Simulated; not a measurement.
## Te2Mo (layers cut from the bulk crystal): the gap up the ladder of methods

Wanted: a ladder of band gaps for Te2Mo (layers cut from the bulk crystal), cheapest first.

Main program and level: unnamed code; density functionals, hybrids and G0W0, plane waves, PAW.

## Step 1: The starting structure

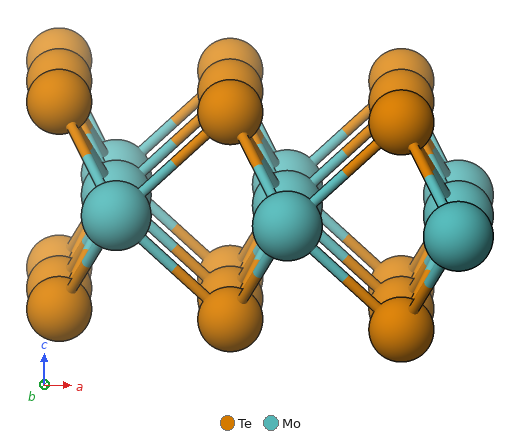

The cell as given, nearly edge on (tellurium orange, molybdenum teal). 3×3×1 cells are drawn.

The cell holds 3 atoms: 2 Te and 1 Mo. Cell: a = 3.444 Å, b = 3.444 Å, c = 30.500 Å, α = 90.0°, β = 90.0°, γ = 120.0°. It derives from Te2Mo. Vacuum lies along c.

The structure was relaxed with PBEsol-D3(BJ). At the settings of the band run the largest force is still 0.09 eV/Å. The runs that relaxed it are not among those shown. Spin-orbit coupling is left out unless a step names it. The Coulomb interaction is cut off across the vacuum.

## Step 2: PBEsol on the 6×6×1 mesh

The cheap functional maps the bands first; the places of the edges decide which points the dearer methods must see.

This step: DFT, PBEsol, plane waves, PAW; PAW set soft_1.

Input file input.yaml:

```yaml
crystal:
  lattice:
    - [3.4443672281, 0.0, 0.0]
    - [-1.722183614, 2.9829095195, 0.0]
    - [0.0, 0.0, 30.5]
  atoms:
    - { symbol: Te, position: [0.3333333333, 0.6666666667, 0.4404721639] }
    - { symbol: Mo, position: [0.6666666667, 0.3333333333, 0.5] }
    - { symbol: Te, position: [0.3333333333, 0.6666666667, 0.5595278361] }
  periodic: [true, true, false]
kpoints:
  mp_grid: { grid: [6, 6, 1] }
  band_path:
    path:
      - [0, 0, 0]
      - [0.5, 0, 0]
      - [0.3333333333333, 0.3333333333333, 0]
      - [0, 0, 0]
    npoints: 10
hamiltonian:
  xc: pbesol
  pseudopotentials: { kind: paw, paw: { folder: soft_1 }, xc_functional: pbe }
scf:
  occupations: { method: fermi_dirac, width: 0.02 }
  n_extra_bands: 5
output:
  eigenvalues: true
  forces: true
  stress: true
  write_density: true
  write_potential: true
  elf: true
  volumetric_format: npy
```

Launch:

```
> dft run input.yaml --threads 2 --pin off --max-ram 73728MiB --backend cuda --events-out ev --progress --plain --runs-dir out --devices 1 --max-vram 13GiB
```

Numbers of over 12 decimals in the logs are rounded to 6 here.

The program printed:

```text
scf.n_extra_bands = 5 over 23 filled bands (N_el = 46.0): the run solves 28 bands
GPUs: using 1 of 1 available (devices: 1).
Engine: dft, x86_64-unknown-linux-gnu
Pseudopotentials: kind: paw
Pseudopotential: Te, paw, valence charge 16, recommended cutoff 420 eV (normal), soft_1/Te.paw
Pseudopotential: Mo, paw, valence charge 14, recommended cutoff 420 eV (normal), soft_1/Mo.paw
Functional definition: PBEsol
  exchange = pbesol_x
  correlation = pbesol_c
device memory: the entry about to start is reckoned to put 3.0 GiB on a device that reports 39.1 GiB free (of which the cap on the GPU budget leaves the run 13.0 GiB)
GPU FFT provider: cuFFT
GPU libraries: cuBLAS 13.8.2, cuFFT 12.4.0, cuSOLVER 12.3.4
Crystal: 3 atoms, lattice volume = 313.364 Å³
Basis set: ecut = 420 eV, 6089 PW (Γ), exchange–correlation on 48×48×432 points (8 copies of the dense FFT grid, shifted against one another)
Bands: 28, of which v1, the nominal top of the filled ones, is band 23 counted from 1 (22 counted from 0)
Symmetry: 12 space group operations
Space group: P-6m2 (ITA 187), of the structure as read, at distance tolerance 6.8e-5 Å
k-points: 7 of 36 (time reversal used)
Non-local potential: Te, projectors of the file, l = 0: 2, l = 1: 2, l = 2: 2, l = 3: 1
Non-local potential: Mo, projectors of the file, l = 0: 3, l = 1: 2, l = 2: 2, l = 3: 1
PAW form: soft (Blöchl's): semilocal exchange-correlation on the pseudo side does not see the compensation charge
PAW frozen core: Te, regenerated for the run's functional, and the local potential with it (the file was generated under x = pbe(κ = 0.804, μ = 0.219515), c = pbe(β = 0.066725))
PAW frozen core: Mo, regenerated for the run's functional, and the local potential with it (the file was generated under x = pbe(κ = 0.804, μ = 0.219515), c = pbe(β = 0.066725))
PAW one-centre angular grid: Te, 590 points (default); XC on 64 Gauss nodes
PAW one-centre angular grid: Mo, 590 points (default); XC on 64 Gauss nodes
Initial density: superposition of atomic densities (neutral atoms: chi_scale 0, normalization atom)
Initial wavefunctions: pseudopotential atomic-orbital guess
GPU buffer pool allocated for 124416 grid points (all kernels)
GPU transforms: local potential and band sums: pruned to the plane-wave sphere, on 24×24×216
Functional: x = pbesol(κ = 0.804, μ = 0.123457), c = pbesol(β = 0.046)
SCF iter   1: F=—  HF=-18702.206898 eV  |F-HF|=—  |Δ(HF+E_count)|=         —  Δρ=2.38e-2  dr2=2.43e0  ethr=3.10e-3  ⟨swp⟩=18.9  Hψ=1651  notcnv=0
preconditioner: auto → Resta (q_TF=auto, 1.982 Å⁻¹)  ε∞=2.3  [insulator: Δε(μ)=1.370 eV  Ē_g=7.879 eV  σ=0.020 eV  W_gap=1.00  n_scr=18 (ndim 8)  ℏωp=8.9 eV  f_vac=0.739  D(μ)=0.00/eV (n_scr^D=0)  ε∞_Penn≈2.3  vacuum switching on, ρ_ref=4.5e-3 e/Å³]
SCF iter   2: F=—  HF=-18701.646568 eV  |F-HF|=—  |Δ(HF+E_count)|=   5.60e-1  Δρ=1.13e-2  dr2=1.44e0  ethr=3.10e-3  ⟨swp⟩=3.9  Hψ=444  notcnv=0  defer=7
SCF iter   3: F=—  HF=-18701.574894 eV  |F-HF|=—  |Δ(HF+E_count)|=   7.17e-2  Δρ=1.06e-2  dr2=8.65e-1  ethr=3.10e-3  ⟨swp⟩=3.4  Hψ=318  notcnv=0  defer=7
SCF iter   4: F=—  HF=-18701.471530 eV  |F-HF|=—  |Δ(HF+E_count)|=   1.03e-1  Δρ=3.48e-3  dr2=4.33e-2  ethr=1.88e-3  ⟨swp⟩=2.6  Hψ=301  notcnv=0  defer=7
SCF iter   5: F=—  HF=-18701.471097 eV  |F-HF|=—  |Δ(HF+E_count)|=   4.33e-4  Δρ=1.33e-3  dr2=6.98e-3  ethr=9.41e-5  ⟨swp⟩=3.6  Hψ=466  notcnv=0  defer=7
SCF iter   6: F=—  HF=-18701.469967 eV  |F-HF|=—  |Δ(HF+E_count)|=   1.13e-3  Δρ=5.55e-4  dr2=1.07e-3  ethr=1.52e-5  ⟨swp⟩=3.0  Hψ=326  notcnv=0  defer=7
SCF iter   7: F=—  HF=-18701.469837 eV  |F-HF|=—  |Δ(HF+E_count)|=   1.30e-4  Δρ=1.66e-4  dr2=1.00e-4  ethr=2.33e-6  ⟨swp⟩=2.4  Hψ=302  notcnv=0  defer=7
SCF iter   8: F=—  HF=-18701.469926 eV  |F-HF|=—  |Δ(HF+E_count)|=   8.96e-5  Δρ=1.35e-5  dr2=5.68e-7  ethr=2.17e-7  ⟨swp⟩=3.1  Hψ=375  notcnv=0  defer=7
SCF iter   9: F=-18701.469926 eV  HF=-18701.469926 eV  |F-HF|=3.70e-9  |Δ(HF+E_count)|=   6.84e-8  Δρ=3.46e-6  dr2=2.60e-8  ethr=2.17e-10  ⟨swp⟩=30.0  Hψ=2469  notcnv=0
SCF 1 converged in 9 iterations: F = -18701.469926 eV  dr2 = 2.60e-8
[...]
device memory: the entry about to start is reckoned to put 2.6 GiB on a device that reports 37.7 GiB free (of which the cap on the GPU budget leaves the run 13.0 GiB)
NSCF: frozen V_eff on 31 k-points, pencils in batches of 32, up to order 124
SCF converged after 9 iterations
Free energy (F): -18701.469926 eV
Harris-Foulkes:  -18701.469926 eV  (|F-HF|=3.70e-9)
Internal energy: -18701.469926 eV  (E = F + TS)
E sigma→0 (E₀):  -18701.469926 eV
Fermi energy:    -4.259738 eV
--- Per-component energies (eV) ---
  E_band       = -1361.408714
  E_kinetic    = 770.946826
  E_local      = -111647.043088  (includes V_loc(G=0)·N_el)
  E_nonlocal   = 289.550342
  E_hartree    = 55303.138500
  E_xc         = -419.216151
  E_vxc        = -424.319749  (∫ρ·V_xc dr)
  E_paw        = -12343.725218  (= ΣΔE_a)
  E_vpaw       = -956.805346  (= ΣTr[D̂ρ^β])
  E_aug_tail   = 0.000223  (compensation charges beyond the density's cutoff)
  E_ewald      = 49343.919717
  E_core_change = 0.958922  (= ΣΔE_core)
  E_smearing   = -0.000000  (= −TS)
  E_closure    = 0.000000  (closes the sum)
  Σ components = -18701.469926   (vs F -18701.469926, Δ=0.00e0)
--- Forces (eV/Å), atoms counted from 1 ---
  atom   1  Te     0.00000000     0.00000000    -0.08874259
  atom   2  Mo    -0.00000000    -0.00000000     0.00000000
  atom   3  Te     0.00000000     0.00000000     0.08874259
  max |Σ_I F_I| component: 1.39e-17 eV/Å
--- 2D stress c σ (N/m, compression-positive) ---
        1.755582      -0.000000       0.000000
       -0.000000       1.755582       0.000000
        0.000000       0.000000       0.000000
  P = ½ c Tr σ = 1.7556 N/m
--- Band table (eV; the first three rows and the last of 7) ---
  k-point 0: bands = [... 19 lower, -6.4574, -5.6457, -5.6457, -5.5904, -1.4520 (-1.4520°), -1.4520 (-1.4520°), -1.1561, -1.1561, ... 1 higher]
  k-point 1: bands = [... 19 lower, -6.1190, -6.1153, -5.7208, -5.6159, -2.8111, -2.5078, -1.9311, -1.2181, ... 1 higher]
  k-point 2: bands = [... 19 lower, -6.8615, -6.4918, -5.9760, -5.3584, -3.4013, -2.9340, -2.1080, -1.0166, ... 1 higher]
  k-point 6: bands = [... 19 lower, -8.0628, -7.8258, -6.7358, -4.8843, -3.5648, -3.1101, -2.1081, -0.4678, ... 1 higher]
  ° read free of the cell's end (the report's vacuum.weakly_bound_levels)
```

Elapsed: 7.8 s, on 1 × NVIDIA H100 80GB HBM3 (shared by 6 runs) with 2 threads of AMD EPYC 7R13 (Zen 3), shared host; peak memory 1 GiB.

The column dr2 measures how far the density is from self-consistency, as an energy; F and HF (Harris–Foulkes) agree once it is small.

This step gave:

| Item | Value |
| --- | --- |
| filled bands | 23 |
| gap | 1.209 eV |
| valence top at | K |
| conduction bottom at | k = (0.200, 0.200, 0.000) |
| least direct gap | 1.319 eV |
| cell height | 30.50 Å |
| thickness between outer atoms | 3.631 Å |
| ionisation potential (top face) | 4.884 eV |
| electron affinity (top face) | 3.675 eV |

The gap is indirect, with the least direct gap 0.11 eV higher.

## Step 3: PBEsol+SOC on the 6×6×1 mesh

The many-body steps leave out spin-orbit coupling, so its effect is taken from a two-component run, with twice the bands.

This step: DFT, PBEsol with spin-orbit coupling, plane waves, PAW; PAW set soft_1.

input.yaml, the sections that differ from step 2:

```yaml
kpoints:
  mp_grid: { grid: [6, 6, 1] }
  band_path:
    path:
      - [0.0, 0.0, 0.0]
      - [0.5, 0.0, 0.0]
      - [0.3333333333, 0.3333333333, 0.0]
      - [0.2, 0.2, 0.0]
    npoints: 1
hamiltonian:
  xc: pbesol
  pseudopotentials: { kind: paw_fr, paw: { folder: soft_1 }, xc_functional: pbe }
scf:
  occupations: { method: fermi_dirac, width: 0.02 }
  n_extra_bands: 10
magnetization:
  noncollinear: true
  spin_orbit: true
# crystal, output: as in step 2
```

The program printed:

```text
[...]
GPUs: using 1 of 1 available (devices: 1).
[...]
non-collinear run that drives no moment, with spin-orbit: no starting moment large enough to seed its density (crystal.atoms[].spin), no starting occupations that ask for one, no magnetisation constraint and no magnetic field, so the semilocal B_xc is pinned to zero
[...]
GPU FFT provider: cuFFT
GPU libraries: cuBLAS 13.8.2, cuFFT 12.4.0, cuSOLVER 12.3.4
Crystal: 3 atoms, lattice volume = 313.364 Å³
Basis set: ecut = 420 eV, 6089 PW (Γ), exchange–correlation on 48×48×432 points (8 copies of the dense FFT grid, shifted against one another)
Bands: 56, of which v1, the nominal top of the filled ones, is band 46 counted from 1 (45 counted from 0)
Symmetry: 12 space group operations + 12 with time reversal
[...]
k-points: 7 of 36 (time reversal used)
[...]
atom   1  Te     0.00000000     0.00000000    -0.10179690
  atom   2  Mo    -0.00000000    -0.00000000     0.00000000
  atom   3  Te    -0.00000000     0.00000000     0.10179690
  max |Σ_I F_I| component: 4.16e-17 eV/Å
--- 2D stress c σ (N/m, compression-positive) ---
        1.810302      -0.000000       0.000000
       -0.000000       1.810302       0.000000
        0.000000       0.000000       0.000000
  P = ½ c Tr σ = 1.8103 N/m
--- Band table (eV; the first three rows and the last of 7) ---
  k-point 0: bands = [... 42 lower, -5.5157, -5.5157, -5.4807, -5.4807, -1.8064 (-1.8064°), -1.8064 (-1.8064°), -1.4895 (-1.4895°), -1.4895 (-1.4895°), ... 6 higher]
  k-point 1: bands = [... 42 lower, -5.7034, -5.7034, -5.5278, -5.5278, -2.8289, -2.8289, -2.5212, -2.5212, ... 6 higher]
  k-point 2: bands = [... 42 lower, -5.9568, -5.9568, -5.3191, -5.3191, -3.3832, -3.3832, -2.9283, -2.9283, ... 6 higher]
  k-point 6: bands = [... 42 lower, -6.7380, -6.7106, -4.9714, -4.7558, -3.5731, -3.5349, -3.1225, -3.0518, ... 6 higher]
  ° read free of the cell's end (the report's vacuum.weakly_bound_levels)
[key lines of the parts left out:]
SCF converged after 9 iterations
Magnetization: |M| = 0.0000 μB,  M = (+0.0000, +0.0000, +0.0000) μB
Free energy (F): -18707.911015 eV
Fermi energy:    -4.207315 eV
```

It took 6.5 s on 1 × NVIDIA H100 80GB HBM3 (shared by 6 runs) with 2 threads; peak memory 1.2 GiB; 5.2 s of CPU time.

Numbers from this step:

- gap: 1.092 eV
- valence top at: K
- conduction bottom at: k = (0.200, 0.200, 0.000)
- least direct gap: 1.183 eV
- cell height: 30.50 Å
- thickness between outer atoms: 3.631 Å
- ionisation potential (top face): 4.756 eV
- electron affinity (top face): 3.663 eV

The gap stands −0.12 eV against PBEsol.

## Step 4: HSE06 on the 6×6×1 mesh

HSE06 mixes in a quarter of exact exchange at short range. Exchange couples all pairs of k points, which makes a full band path dear, so levels are read on the mesh and at chosen points.

This step: DFT, HSE06, plane waves, PAW; PAW set soft_1.

input.yaml, the sections that differ from step 3:

```yaml
hamiltonian:
  xc: hse06
  pseudopotentials: { kind: paw, paw: { folder: soft_1 } }
scf:
  occupations: { method: fixed }
  n_extra_bands: 5
output:
  eigenvalues: true
  write_density: true
  write_potential: true
  elf: true
  volumetric_format: npy
# crystal, kpoints: as in step 3
# magnetization: removed
```

The program printed:

```text
[...]
GPUs: using 1 of 1 available (devices: 1).
[...]
davidson cushion auto → on  (no smearing: the cushion is to keep the highest requested band from converging to the state above it; pin scf.eigensolver.cushion to override)
[...]
GPU FFT provider: cuFFT
GPU libraries: cuBLAS 13.8.2, cuFFT 12.4.0, cuSOLVER 12.3.4
Crystal: 3 atoms, lattice volume = 313.364 Å³
Basis set: ecut = 420 eV, 6089 PW (Γ)
[...]
k-point 0: bands = [... 19 lower, -7.0221, -6.0303, -6.0303, -5.9363, -1.0891, -1.0891, -0.7448, -0.7448, ... 1 higher]
  k-point 1: bands = [... 19 lower, -6.6220, -6.5685, -6.1515, -5.9778, -2.5225, -2.1847, -1.6115, -0.8097, ... 1 higher]
  k-point 2: bands = [... 19 lower, -7.4143, -7.0172, -6.3928, -5.7481, -3.1506, -2.7000, -1.7527, -0.5664, ... 1 higher]
  k-point 6: bands = [... 19 lower, -8.7182, -8.5151, -7.3225, -5.1391, -3.3395, -2.8477, -1.7374, 0.0854, ... 1 higher]
  the weakly bound empty levels are not read free of the cell's end (exact_exchange)
[key lines of the parts left out:]
Free energy (F): -18927.760718 eV
Fermi energy:    -5.139093 eV
```

The job ended after 18 s (1 × NVIDIA H100 80GB HBM3 (shared by 6 runs) with 2 threads; peak memory 1.6 GiB; 21 s of CPU time).

Numbers from this step:

| Property | Result |
| --- | --- |
| gap | 1.653 eV |
| valence top at | K |
| conduction bottom at | k = (0.200, 0.200, 0.000) |
| least direct gap | 1.800 eV |
| ionisation potential (top face) | 5.139 eV |
| electron affinity (top face) | 3.486 eV |

The gap stands +0.44 eV against PBEsol.

## Step 5: G0W0@PBEsol, 6×6×1 mesh, 416 empty bands, screening to 70 eV, PAW set soft_1 files

Now the one-shot GW correction: screening in the RPA, then the self-energy of the levels asked for. This step takes PAW set soft_1 files.

This step: G0W0 on PBEsol, plane waves, PAW; PAW set soft_1.

Input file input.yaml:

```yaml
crystal:
  lattice:
    - [3.4443672281, 0.0, 0.0]
    - [-1.722183614, 2.9829095195, 0.0]
    - [0.0, 0.0, 30.5]
  atoms:
    - { symbol: Te, position: [0.3333333333, 0.6666666667, 0.4404721639] }
    - { symbol: Mo, position: [0.6666666667, 0.3333333333, 0.5] }
    - { symbol: Te, position: [0.3333333333, 0.6666666667, 0.5595278361] }
  periodic: [true, true, false]
kpoints:
  mp_grid: { grid: [6, 6, 1] }
hamiltonian:
  xc: pbesol
  pseudopotentials: { kind: paw, paw: { folder: soft_1 }, xc_functional: pbe }
scf:
  occupations: { method: fixed }
  convergence: { dr2_threshold: 1.0e-10 }
gw:
  n_empty_bands: 416
  ecut_chi: 70.0
  qp_bands: [v2, c2]
  qp_kpoints: band_edges
  screening: { model: contour_deformation }
```

The program printed:

```text
GPUs: using 1 of 1 available (devices: 1).
[...]
GPU FFT provider: cuFFT
GPU libraries: cuBLAS 13.8.2, cuFFT 12.4.0, cuSOLVER 12.3.4
Crystal: 3 atoms, lattice volume = 313.364 Å³
Basis set: ecut = 420 eV, 6089 PW (Γ)
Bands: 28, of which v1, the nominal top of the filled ones, is band 23 counted from 1 (22 counted from 0)
[... 1 set-up line as in the run before ...]
[...]
k-points: 7 of 36 (time reversal used)
[...]
1    25     -2.5074   -13.2527    -3.7719   -17.6833  0.7196    -1.8270    -1.8487  root
[...]
6    22     -6.7353   -18.4342     1.9551   -16.3458  0.6885    -6.8696    -6.8686  root
     6    23     -4.8838   -18.1479     0.3640   -17.9328  0.6991    -4.7356    -4.7350  root
     6    24     -3.5644   -15.2623    -3.8522   -19.8208  0.6934    -2.8362    -2.8581  root
     6    25     -3.1097   -12.9089    -3.6953   -17.2428  0.7179    -2.4541    -2.4712  root
[key lines of the parts left out:]
SCF converged after 14 iterations
Free energy (F): -18701.469908 eV
Fermi energy:    -4.883841 eV
```

Run time: 17 s. Hardware: 1 × NVIDIA H100 80GB HBM3 (shared by 6 runs) with 2 threads; peak memory 1.7 GiB; 21 s of CPU time.

Numbers from this step:

- bands summed: 439
- plane waves in the screening matrix: 431
- G0W0 gap on the mesh: 1.682 eV
- k of the valence top: 0.3333, 0.3333, 0
- k of the conduction bottom: 0.1667, 0.1667, 0
- starting gap on the mesh: 1.271 eV
- least direct G0W0 gap on the computed points: 1.877 eV

The gap on the mesh goes from 1.27 eV to 1.68 eV, a correction of +0.41 eV. Between the two edge states, bare exchange in place of the xc potential would open the gap by 4.18 eV, and correlation takes back 3.77 eV. The start differs from the 1.21 eV found before because this mesh misses an edge.

## Step 6: The ladder

Times are wall times on 1 × NVIDIA H100 80GB HBM3 (shared by 6 runs) with 2 threads of AMD EPYC 7R13 (Zen 3), shared host, good to a factor of about two. G0W0 rows are gaps on the mesh, lowered by the amount that the mesh misses the start's edges, a rough step that assumes the same correction there, and left as they are where G0W0 moved an edge. Each GW time includes its own self-consistent start, and the row with a band path holds that path's cost.

| level | mesh | empty bands, cutoff | gap (eV) | least direct gap (eV) | time |
| --- | --- | --- | --- | --- | --- |
| PBEsol | 6×6×1 | - | 1.21 | 1.32 | 7.8 s |
| PBEsol+SOC | 6×6×1 | - | 1.09 | 1.18 | 6.5 s |
| HSE06 | 6×6×1 | - | 1.65 | 1.80 | 18 s |
| G0W0@PBEsol | 6×6×1 | 416, 70 eV | 1.62 | - | 17 s |

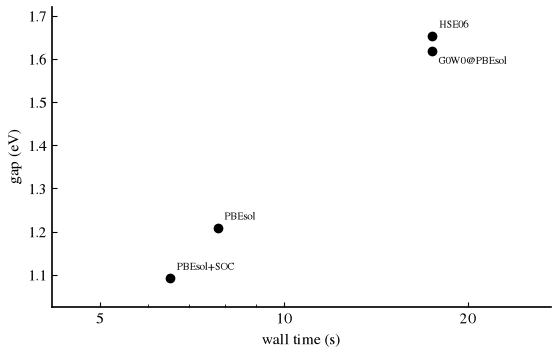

Gap against wall time for each level.

## Step 7: Summary of results

```json
{"PBEsol": "1.21 eV", "PBEsol+SOC": "1.09 eV", "HSE06": "1.65 eV", "G0W0@PBEsol": "1.62 eV (439 bands)", "how G0W0 is read": "gap on the mesh, lowered by the amount that the mesh misses the start's edges, a rough step that assumes the same correction there", "known limits": "not at the basis limit; coarse mesh for a sheet; no spin-orbit coupling"}
```

**Reading.** The lowest rung within 0.25 eV of G0W0@PBEsol is HSE06 (1.65 eV). Of the functionals, HSE06 lies nearest G0W0@PBEsol (+0.03 eV). Spin-orbit coupling changes the PBEsol gap by −0.12 eV; only rows marked SOC hold it. Bands and cutoff are finite, so the gap is not at the basis limit. The miss can reach some tenths of an eV and take either sign; the mesh is an error of its own. The mesh in the plane is coarse for a sheet; gap and any exciton binding can still move on denser ones.

[Paths, hosts, dates, memory and timing lines, banners, echoed tables and standing remarks are left out of the program output.]

[Logs are printed without paths, hosts, clocks, repeated set-up lines and the standing remarks that a program may print on its own settings, such as how far it seeks lower states.]

[Runs of the session that timed out or met a known fault of the program may be left out.]

[Cells called generated may have been cut or substituted from an entry of the Crystallography Open Database or the Materials Project.]

[Hosts, paths, dates, database ids (printed as entryN), source tags and the programs' standing remarks are cut or masked in the printed files.]
